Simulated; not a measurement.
## Charge state +1 of Cs_Al in AlN (F-43m)

How does the lattice of AlN (F-43m) respond to Cs_Al at charge +1, and which states lie at the filling edge? The model is a cell of 54 host atoms with 1 Al taken out and 1 Cs put in.

Program: an electronic-structure code. Level of theory: plane-wave PAW DFT, r2SCAN; relaxation and single points of a defect supercell at fixed charge in a uniform background. Results are calculated unless marked as measured.

### 1. Starting point

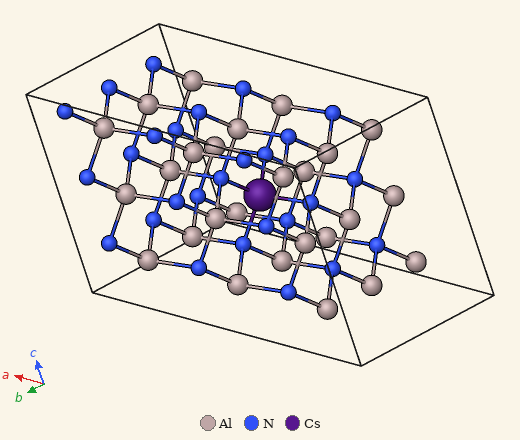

The starting structure, seen from a free direction (aluminium light grey, nitrogen blue, caesium purple).

The cell holds 54 atoms: 26 Al, 27 N and 1 Cs. Its edges and angles: a = 9.269 Å, b = 9.269 Å, c = 9.269 Å, α = 60.0°, β = 60.0°, γ = 60.0°. It derives from AlN (space group F-43m). Nearest the centre at fractional (0.333, 0.667, 0.667): Cs35 at 0.00 Å, N34 at 1.89 Å, N30 at 1.89 Å, N18 at 1.89 Å, N36 at 1.89 Å, Al23 at 3.09 Å, Al31 at 3.09 Å, Al5 at 3.09 Å. The cell carries charge +1.

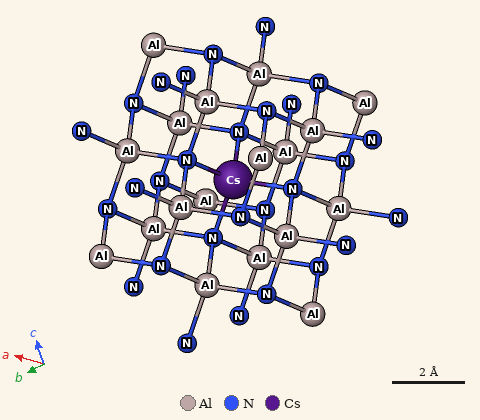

The atoms within 5 Å of the centre.

As a file:

```xyz
54
Lattice="0.0000 6.5542 6.5542 6.5542 0.0000 6.5542 6.5542 6.5542 0.0000" Properties=species:S:1:pos:R:3 pbc="T T T"
Al    0.0000    0.0000    0.0000
N     1.0924    1.0924    1.0924
Al    2.1847    2.1847    0.0000
N     3.2771    3.2771    1.0924
Al    4.3695    4.3695    0.0000
N     5.4618    5.4618    1.0924
Al    2.1847    0.0000    2.1847
N     3.2771    1.0924    3.2771
Al    4.3695    2.1847    2.1847
N     5.4618    3.2771    3.2771
Al    6.5542    4.3695    2.1847
N     7.6466    5.4618    3.2771
Al    4.3695    0.0000    4.3695
N     5.4618    1.0924    5.4618
Al    6.5542    2.1847    4.3695
N     7.6466    3.2771    5.4618
Al    8.7389    4.3695    4.3695
N     9.8313    5.4618    5.4618
Al    0.0000    2.1847    2.1847
N     1.0924    3.2771    3.2771
Al    2.1847    4.3695    2.1847
N     3.2771    5.4618    3.2771
Al    4.3695    6.5542    2.1847
N     5.4618    7.6466    3.2771
Al    2.1847    2.1847    4.3695
N     3.2771    3.2771    5.4618
Al    4.3695    4.3695    4.3695
N     5.4618    5.4618    5.4618
Al    6.5542    6.5542    4.3695
N     7.6466    7.6466    5.4618
Al    4.3695    2.1847    6.5542
N     5.4618    3.2771    7.6466
Al    6.5542    4.3695    6.5542
N     7.6466    5.4618    7.6466
Cs    8.7389    6.5542    6.5542
N     9.8313    7.6466    7.6466
Al    0.0000    4.3695    4.3695
N     1.0924    5.4618    5.4618
Al    2.1847    6.5542    4.3695
N     3.2771    7.6466    5.4618
Al    4.3695    8.7389    4.3695
N     5.4618    9.8313    5.4618
Al    2.1847    4.3695    6.5542
N     3.2771    5.4618    7.6466
Al    4.3695    6.5542    6.5542
N     5.4618    7.6466    7.6466
Al    6.5542    8.7389    6.5542
N     7.6466    9.8313    7.6466
Al    4.3695    4.3695    8.7389
N     5.4618    5.4618    9.8313
Al    6.5542    6.5542    8.7389
N     7.6466    7.6466    9.8313
Al    8.7389    8.7389    8.7389
N     9.8313    9.8313    9.8313
```

The host's dielectric constants go in as inputs: 4.64 for the electrons alone, 8.51 with the ions, computed on the host (DFPT, PBEsol, on the r2SCAN cell), and a cell off the functional's own equilibrium shifts the ionic part.

The cell's shortest repeat is 9.3 Å.

The run is spin-polarised, with the moment locked to 1 μB.

### 2. Relaxing the atoms, r2SCAN

Each atom starts 0.05 Å or so off its site in a random direction: a symmetric start keeps its symmetry, and would miss off-centre moves and Jahn–Teller distortions. Forces are taken at one point at (¼, ¼, ¼). The cell holds 1 electron fewer than the neutral one, with a uniform background that keeps it neutral on the whole. The electron count is odd, so at least one spin is unpaired; this run locks the moment at 1 μB.

Input file qp1_M1.relax/input.yaml:

```yaml
crystal:
  lattice:
    - [0.0, 6.55418986, 6.55418986]
    - [6.55418986, 0.0, 6.55418986]
    - [6.55418986, 6.55418986, 0.0]
  atoms:
    - { symbol: Al, position: [0.0, 0.0, 0.0] }
    - { symbol: "N", position: [0.08333333, 0.08333333, 0.08333333] }
    - { symbol: Al, position: [0.0, 0.0, 0.33333333] }
    - { symbol: "N", position: [0.08333333, 0.08333333, 0.41666667] }
    - { symbol: Al, position: [0.0, 0.0, 0.66666667] }
    - { symbol: "N", position: [0.08333333, 0.08333333, 0.75] }
    - { symbol: Al, position: [0.0, 0.33333333, 0.0] }
    - { symbol: "N", position: [0.08333333, 0.41666667, 0.08333333] }
    - { symbol: Al, position: [0.0, 0.33333333, 0.33333333] }
    - { symbol: "N", position: [0.08333333, 0.41666667, 0.41666667] }
    - { symbol: Al, position: [0.0, 0.33333333, 0.66666667] }
    - { symbol: "N", position: [0.08333333, 0.41666667, 0.75] }
    - { symbol: Al, position: [0.0, 0.66666667, 0.0] }
    - { symbol: "N", position: [0.08333333, 0.75, 0.08333333] }
    - { symbol: Al, position: [0.0, 0.66666667, 0.33333333] }
    - { symbol: "N", position: [0.08333333, 0.75, 0.41666667] }
    - { symbol: Al, position: [0.0, 0.66666667, 0.66666667] }
    - { symbol: "N", position: [0.08333333, 0.75, 0.75] }
    - { symbol: Al, position: [0.33333333, 0.0, 0.0] }
    - { symbol: "N", position: [0.41666667, 0.08333333, 0.08333333] }
    - { symbol: Al, position: [0.33333333, 0.0, 0.33333333] }
    - { symbol: "N", position: [0.41666667, 0.08333333, 0.41666667] }
    - { symbol: Al, position: [0.33333333, 0.0, 0.66666667] }
    - { symbol: "N", position: [0.41666667, 0.08333333, 0.75] }
    - { symbol: Al, position: [0.33333333, 0.33333333, 0.0] }
    - { symbol: "N", position: [0.41666667, 0.41666667, 0.08333333] }
    - { symbol: Al, position: [0.33333333, 0.33333333, 0.33333333] }
    - { symbol: "N", position: [0.41666667, 0.41666667, 0.41666667] }
    - { symbol: Al, position: [0.33333333, 0.33333333, 0.66666667] }
    - { symbol: "N", position: [0.41666667, 0.41666667, 0.75] }
    - { symbol: Al, position: [0.33333333, 0.66666667, 0.0] }
    - { symbol: "N", position: [0.41666667, 0.75, 0.08333333] }
    - { symbol: Al, position: [0.33333333, 0.66666667, 0.33333333] }
    - { symbol: "N", position: [0.41666667, 0.75, 0.41666667] }
    - { symbol: Cs, position: [0.33333333, 0.66666667, 0.66666667] }
    - { symbol: "N", position: [0.41666667, 0.75, 0.75] }
    - { symbol: Al, position: [0.66666667, 0.0, 0.0] }
    - { symbol: "N", position: [0.75, 0.08333333, 0.08333333] }
    - { symbol: Al, position: [0.66666667, 0.0, 0.33333333] }
    - { symbol: "N", position: [0.75, 0.08333333, 0.41666667] }
    - { symbol: Al, position: [0.66666667, 0.0, 0.66666667] }
    - { symbol: "N", position: [0.75, 0.08333333, 0.75] }
    - { symbol: Al, position: [0.66666667, 0.33333333, 0.0] }
    - { symbol: "N", position: [0.75, 0.41666667, 0.08333333] }
    - { symbol: Al, position: [0.66666667, 0.33333333, 0.33333333] }
    - { symbol: "N", position: [0.75, 0.41666667, 0.41666667] }
    - { symbol: Al, position: [0.66666667, 0.33333333, 0.66666667] }
    - { symbol: "N", position: [0.75, 0.41666667, 0.75] }
    - { symbol: Al, position: [0.66666667, 0.66666667, 0.0] }
    - { symbol: "N", position: [0.75, 0.75, 0.08333333] }
    - { symbol: Al, position: [0.66666667, 0.66666667, 0.33333333] }
    - { symbol: "N", position: [0.75, 0.75, 0.41666667] }
    - { symbol: Al, position: [0.66666667, 0.66666667, 0.66666667] }
    - { symbol: "N", position: [0.75, 0.75, 0.75] }
  host:
    repeats: [3, 3, 3]
    atoms:
      - { symbol: Al, position: [0.0, 0.0, 0.0] }
      - { symbol: "N", position: [0.25, 0.25, 0.25] }
total_charge: 1
basis:
  ecutwfc: 500
  xc_grid: 2
hamiltonian:
  xc: r2scan
  pseudopotentials: { kind: paw, paw: { folder: soft_1 } }
kpoints:
  mp_grid: { grid: [1, 1, 1], shift: [0.25, 0.25, 0.25] }
magnetization:
  spin_polarized: true
  initial_magnetization: 1
  spin_locking: { lock_magnetization: hard }
scf:
  occupations: { method: fixed }
  max_iter: 60
output:
  forces: true
  charged_corrections:
    epsilon: 4.64
    static_epsilon: 8.51
    defect_position: [0.333333, 0.666667, 0.666667]
relax:
  f_tol: 0.02
  max_steps: 80
  random_displacement: { amplitude: 0.05, seed: 3271 }
checkpoint:
  write: "../qp1_M1.relax.run"
  compress: false
  write_wavefunctions: true
  write_every: 100000
```

Launch:

```console
$ dft run input.yaml --threads 4 --pin off --max-ram 7536MiB --backend cpu --events-out ev --progress --plain --runs-dir out
```

Numbers of over 12 decimals in the logs are rounded to 6 here.

Output:

```text
[... repeated set-up lines and file paths are left out, and long positions are rounded to six places ...]
Warning: This run holds its total moment fixed (magnetization.spin_locking.lock_magnetization: hard) and mixes its density by anderson or broyden (scf.mixing.algorithm, typed or taken by auto). [...]
Engine: dft, aarch64-unknown-linux-gnu
Pseudopotentials: kind: paw
Pseudopotential: Al, paw, valence charge 3, recommended cutoff 500 eV (meta_gga), soft_1/Al.paw
Pseudopotential: N, paw, valence charge 5, recommended cutoff 500 eV (meta_gga), soft_1/N.paw
Pseudopotential: Cs, paw, valence charge 9, recommended cutoff 500 eV (meta_gga), soft_1/Cs.paw
Functional definition: r2SCAN
  parameter k0 = 0.174
  parameter k1 = 0.065
  parameter a1 = 4.9479
  exchange = r2scan_x(k0 = k0, k1 = k1, a1 = a1)
  correlation = r2scan_c
Crystal: 54 atoms, lattice volume = 563.102 Å³
Basis set: ecut = 500 eV, 14331 PW (Γ), exchange–correlation on 144×144×144 points (8 copies of the dense FFT grid, shifted against one another)
Bands: 165, of which v1, the nominal top of the filled ones, is band 111 counted from 1 (110 counted from 0)
Symmetry: 1 space group operations
k-points: 1
Non-local potential: Al, projectors of the file, l = 0: 2, l = 1: 2, l = 2: 1
Non-local potential: N, projectors of the file, l = 0: 2, l = 1: 2, l = 2: 1
Non-local potential: Cs, projectors of the file, l = 0: 3, l = 1: 2, l = 2: 2, l = 3: 2
PAW form: soft (Blöchl's): semilocal exchange-correlation on the pseudo side does not see the compensation charge
PAW frozen core: Al, regenerated for the run's functional (the file was generated under x = pbe(κ = 0.804, μ = 0.219515), c = pbe(β = 0.066725))
PAW frozen core: N, regenerated for the run's functional (the file was generated under x = pbe(κ = 0.804, μ = 0.219515), c = pbe(β = 0.066725))
PAW frozen core: Cs, regenerated for the run's functional (the file was generated under x = pbe(κ = 0.804, μ = 0.219515), c = pbe(β = 0.066725))
PAW one-centre angular grid: Al, 302 points (default); XC on 160 Gauss nodes
PAW one-centre angular grid: N, 302 points (default); XC on 160 Gauss nodes
PAW one-centre angular grid: Cs, 302 points (default); XC on 160 Gauss nodes
Initial density: superposition of atomic densities (chi_scale 0.1, normalization cell, long waves kept (reshape's long-wave potential 0.08 eV rms))
Starting moments: Σ|m| = 1 μB on 54 of 54 sites
Initial wavefunctions: pseudopotential atomic-orbital guess
Functional: x = r2scan, c = r2scan; τ floored in thin density (d = 2e-4 eV/Å³)
SCF iter   1: F=—  HF=-30228.965316 eV  |F-HF|=—  |Δ(HF+E_count)|=         —  Δρ=7.06e-2 (↑7.06e-2 ↓6.99e-2)  dr2=1.36e2  dr2_τ=3.88e0  dr2_m=1.36e-1  M=1.000 μB ∫|m|=1.019 μB  β_m=1.20  ethr=3.10e-3  ⟨swp⟩=4.0  Hψ=1138  notcnv=0  defer=104
preconditioner: auto → Resta (q_TF=auto, 2.334 Å⁻¹)  ε∞=3.3  [insulator: Δε(μ)=0.120 eV  Ē_g=15.192 eV  n_scr=112 (ndim 8)  ℏωp=23.2 eV  f_vac=0.000  ε∞_Penn≈3.3]
spin=Collinear: Resta preconditioning applied to the charge; magnetization (m = ρ↑ − ρ↓) channel mixes plain (no charge-response kernel on spin).
SCF iter   2: F=—  HF=-30201.870405 eV  |F-HF|=—  |Δ(HF+E_count)|=    2.71e1  Δρ=3.63e-2 (↑3.63e-2 ↓3.62e-2)  dr2=3.74e1  dr2_τ=3.00e-1  dr2_m=4.32e-3  M=1.000 μB ∫|m|=1.142 μB  β_m=1.20  ethr=3.10e-3  ⟨swp⟩=3.0  Hψ=577  notcnv=0  defer=105  κ⁻¹=1.0e0(r=1)
SCF iter   3: F=—  HF=-30197.113911 eV  |F-HF|=—  |Δ(HF+E_count)|=    4.76e0  Δρ=1.81e-2 (↑1.81e-2 ↓1.77e-2)  dr2=4.53e0  dr2_τ=4.74e-2  dr2_m=3.14e-2  M=1.000 μB ∫|m|=1.458 μB  β_m=1.20  ethr=3.10e-3  ⟨swp⟩=3.0  Hψ=462  notcnv=0  defer=105  κ⁻¹=6.3e-2(r=2)
SCF iter   4: F=—  HF=-30197.740275 eV  |F-HF|=—  |Δ(HF+E_count)|=   6.26e-1  Δρ=1.31e-2 (↑1.31e-2 ↓1.21e-2)  dr2=1.84e0  dr2_τ=2.58e-2  dr2_m=2.92e-2  M=1.000 μB ∫|m|=2.075 μB  β_m=1.20  ethr=2.05e-3  ⟨swp⟩=2.0  Hψ=353  notcnv=0  defer=105  κ⁻¹=8.7e-3(r=3)
SCF iter   5: F=—  HF=-30197.826103 eV  |F-HF|=—  |Δ(HF+E_count)|=   8.58e-2  Δρ=5.66e-3 (↑5.36e-3 ↓5.66e-3)  dr2=3.41e-1  dr2_τ=7.86e-3  dr2_m=2.30e-2  M=1.000 μB ∫|m|=2.379 μB  β_m=1.20  ethr=8.31e-4  ⟨swp⟩=3.0  Hψ=460  notcnv=0  defer=105  κ⁻¹=5.0e-3(r=4)
SCF iter   6: F=—  HF=-30197.931538 eV  |F-HF|=—  |Δ(HF+E_count)|=   1.05e-1  Δρ=2.05e-3 (↑1.95e-3 ↓2.05e-3)  dr2=5.41e-2  dr2_τ=9.04e-4  dr2_m=3.28e-3  M=1.000 μB ∫|m|=2.303 μB  β_m=1.20  ethr=1.54e-4  ⟨swp⟩=3.0  Hψ=517  notcnv=0  defer=105  κ⁻¹=1.4e-3(r=5)
SCF iter   7: F=—  HF=-30197.958019 eV  |F-HF|=—  |Δ(HF+E_count)|=   2.65e-2  Δρ=9.77e-4 (↑9.77e-4 ↓7.68e-4)  dr2=9.23e-3  dr2_τ=1.76e-4  dr2_m=5.79e-4  M=1.000 μB ∫|m|=2.264 μB  β_m=1.20  ethr=2.45e-5  ⟨swp⟩=3.0  Hψ=517  notcnv=0  defer=105  κ⁻¹=1.4e-4(r=6)
SCF iter   8: F=—  HF=-30197.961211 eV  |F-HF|=—  |Δ(HF+E_count)|=   3.19e-3  Δρ=8.07e-4 (↑8.07e-4 ↓5.05e-4)  dr2=5.55e-3  dr2_τ=7.37e-5  dr2_m=4.19e-4  M=1.000 μB ∫|m|=2.267 μB  β_m=1.20  ethr=4.18e-6  ⟨swp⟩=2.5  Hψ=507  notcnv=0  defer=105  κ⁻¹=1.4e-5(r=7)
SCF iter   9: F=—  HF=-30197.964091 eV  |F-HF|=—  |Δ(HF+E_count)|=   2.88e-3  Δρ=3.98e-4 (↑3.98e-4 ↓2.60e-4)  dr2=1.77e-3  dr2_τ=1.33e-5  dr2_m=6.51e-5  M=1.000 μB ∫|m|=2.289 μB  β_m=1.20  ethr=2.51e-6  ⟨swp⟩=3.0  Hψ=541  notcnv=0  defer=105  κ⁻¹=2.6e-6(r=8)
[...]
relax step  17: F+E_penalty+E_count = -30207.48885501 eV  Δ(F+E_penalty+E_count) = -3.187e-4 eV  max|allowed force component| = 1.551e-2 eV/Å  Δτ_max = 0.0058 Å  (8 SCF iters, accepted)
NSCF: frozen V_eff on 1 k-points
the band table was solved once a step of the walk had ended and its energy, with any forces and stress, was formed, with the checks that follow a solve (1926 applications of the Hamiltonian). They found nothing against the state; [...]
iter 1 solved again at ethr=8.77e-12 eV; its pass at ethr=3.10e-3 eV (dr2=1.94e-8 eV) is discarded
SCF iter   1: F=—  HF=-30207.488855 eV  |F-HF|=—  |Δ(HF+E_count)|=         —  Δρ=1.39e-6 (↑1.02e-6 ↓1.39e-6)  dr2=1.93e-8  dr2_τ=3.58e-10  dr2_m=1.25e-9  M=1.000 μB ∫|m|=1.141 μB  β_m=1.20  ethr=8.77e-12  ⟨swp⟩=1.0  Hψ=918  notcnv=0
SCF iter   2: F=-30207.488855 eV  HF=-30207.488855 eV  |F-HF|=2.52e-9  |Δ(HF+E_count)|=   4.71e-9  Δρ=8.39e-7 (↑7.36e-7 ↓8.39e-7)  dr2=9.06e-9  dr2_τ=1.00e-10  dr2_m=1.03e-10  M=1.000 μB ∫|m|=1.141 μB  ethr=8.71e-12  ⟨swp⟩=3.0  Hψ=644  notcnv=0
SCF 18 converged in 2 iterations: F = -30207.488855 eV  dr2 = 9.06e-9
NSCF: frozen V_eff on 1 k-points
the band table was solved once a step of the walk had ended and its energy, with any forces and stress, was formed, with the checks that follow a solve (1279 applications of the Hamiltonian). They found nothing against the state; [...]
SCF converged after 2 iterations
Stability not checked: this state was not tested for a lower state beside it, because the mixer in use, unlike msr1, does not test its closes by its own steps (another_mixer; see scf.mixing.algorithm and scf.lower_state_search)
Magnetization: 1.0000 μB (111.0000 up, 110.0000 down)
Absolute magnetization: 1.1424 μB (∫|ρ↑−ρ↓|, with the PAW one-centre terms)
Spin contamination: 0.0065 ħ² per cell (⟨S²⟩ above its minimum at these occupations)
Per-site moments (μB) at R_I (Å): [(2.2147016403274785e-5, 0.780331), (0.000148962, 0.778426), (-1.0791789697675503e-5, 0.779501), [... 51 left out ...]
Free energy (F): -30207.488855 eV
Harris-Foulkes:  -30207.488855 eV  (|F-HF|=2.52e-9)
Internal energy: -30207.488855 eV  (E = F + TS)
E sigma→0 (E₀):  -30207.488855 eV
Fermi energy:    8.249050 (↑ 8.171556, ↓ 8.249050) eV
--- Per-component energies (eV) ---
  E_band       = 368.980132
  E_kinetic    = 4395.523035
  E_local      = -5698.609438  (includes V_loc(G=0)·N_el)
  E_nonlocal   = 1195.019486
  E_hartree    = 2133.564844
  E_xc         = -2730.710966
  E_vxc        = -3297.431362  (∫ρ·V_xc dr)
  E_paw        = -20947.455172  (= ΣΔE_a)
  E_vpaw       = -667.148634  (= ΣTr[D̂ρ^β])
  E_aug_tail   = -0.000115  (compensation charges beyond the density's cutoff)
  E_vtau       = 174.497940  (kinetic-family band-sum trace: ∫τ·v_τ [+ j·A + Jᵃ·Aᵃ] dr)
  E_ewald      = -8552.509348
  E_core_change = -2.311180  (= ΣΔE_core)
  E_smearing   = -0.000000  (= −TS)
  E_closure    = 0.000000  (closes the sum)
  E_deformation_potential = 17.863069  (in the stress; not in F)
  Σ components = -30207.488855   (vs F -30207.488855, Δ=0.00e0)
--- Forces (eV/Å), atoms counted from 1 ---
  atom   1  Al    -0.00033650     0.00085708     0.00114240
  atom   2  N      0.00249669    -0.00139229    -0.00327168
  [... 2 atoms left out ...]
  atom   5  Al    -0.00241964     0.00705953    -0.00722289
  [... 7 atoms left out ...]
  atom  13  Al    -0.00846034    -0.00538889     0.01062030
  [... 4 atoms left out ...]
  atom  18  N     -0.01275935     0.01262028     0.00340930
  [... 4 atoms left out ...]
  atom  23  Al     0.00453925     0.00764552    -0.00035685
  [... 6 atoms left out ...]
  atom  30  N     -0.00019033    -0.01005983    -0.00618611
  atom  31  Al    -0.00142183    -0.00519850     0.00169845
  [... 2 atoms left out ...]
  atom  34  N     -0.00200711    -0.00838799     0.00284139
  atom  35  Cs     0.01028252    -0.00497723     0.00552833
  atom  36  N     -0.00234351    -0.00295283    -0.00130107
  [... 16 atoms left out ...]
  atom  53  Al     0.00333552    -0.00061507    -0.00266173
  [... 1 atom left out ...]
  max |Σ_I F_I| component: 1.26e-2 eV/Å
--- Charged-cell corrections in eV (Makov–Payne, q = +1.000 e, ε = 8.510) ---
  F (periodic)     = -30207.488855  (uncorrected; the corrections below are reported, never added to it)
  E_corr1          = +0.295917  (monopole, q²α_M/2εL)
  F Makov-Payne    = -30207.192938  (F + E_corr1; no measured alignment; for a localised charge, not one spread in a band: unchecked)
  no potential alignment in this run, which stands beside a crystal: run the host's input off dft write-host-input, and read the two finished runs by dft place-levels (neither reads a slab, a wire or a sheet, whose cell leaves a vacuum)
--- Band table (eV) ---
  k-point 0 ↑: bands = ["-14.2597", "-8.5044", "-8.3809", "-7.9841", [... 157 left out ...] "18.6672", "18.7322", "18.7600", "18.9440"]
  k-point 0 ↓: bands = ["-14.1756", "-8.4336", "-8.3646", "-7.8051", [... 157 left out ...] "18.6904", "18.7401", "18.7870", "18.9713"]
--- Relaxed structure (17 steps of the walk, 16 accepted, 0 SCFs on fresh bases) ---
  F+E_penalty+E_count = -30207.48885501 eV   max|allowed force component| = 1.551e-2 eV/Å
  atoms:
    - { symbol: Al, position: [-0.002085, 0.000817, 0.001573] }
    - { symbol: N, position: [0.082770, 0.083992, 0.084797] }
    [... 2 atoms left out ...]
    - { symbol: Al, position: [-0.001793, -0.002634, 0.670037] }
    [... 7 atoms left out ...]
    - { symbol: Al, position: [-0.001861, 0.669374, -0.001925] }
    [... 4 atoms left out ...]
    - { symbol: N, position: [0.054720, 0.759479, 0.760023] }
    [... 4 atoms left out ...]
    - { symbol: Al, position: [0.328016, 0.007839, 0.666531] }
    [... 6 atoms left out ...]
    - { symbol: N, position: [0.430203, 0.352689, 0.789351] }
    - { symbol: Al, position: [0.328055, 0.665734, 0.008761] }
    [... 2 atoms left out ...]
    - { symbol: N, position: [0.429650, 0.788141, 0.354647] }
    - { symbol: Cs, position: [0.380555, 0.627121, 0.629058] }
    - { symbol: N, position: [0.432169, 0.764713, 0.765560] }
    [... 16 atoms left out ...]
    - { symbol: Al, position: [0.677498, 0.664002, 0.664801] }
    [... 1 atom left out ...]
```

It took 5.8 min on 4 threads of Arm Neoverse V1, shared host; peak memory 1.9 GiB.

[end of part 1 of 2]

[Logs are printed without paths, hosts, clocks, repeated set-up lines and the standing remarks that a program may print on its own settings, such as how far it seeks lower states.]

[Hosts, paths, dates, database ids (printed as entryN), source tags and the programs' standing remarks are cut or masked in the printed files.]

[A defect's name tells the site on which it was built; relaxed atoms can leave that site.]

[For some hosts the program warned that the k-mesh of the response run may be too coarse for force constants and the static dielectric constant; such warnings are not shown here.]
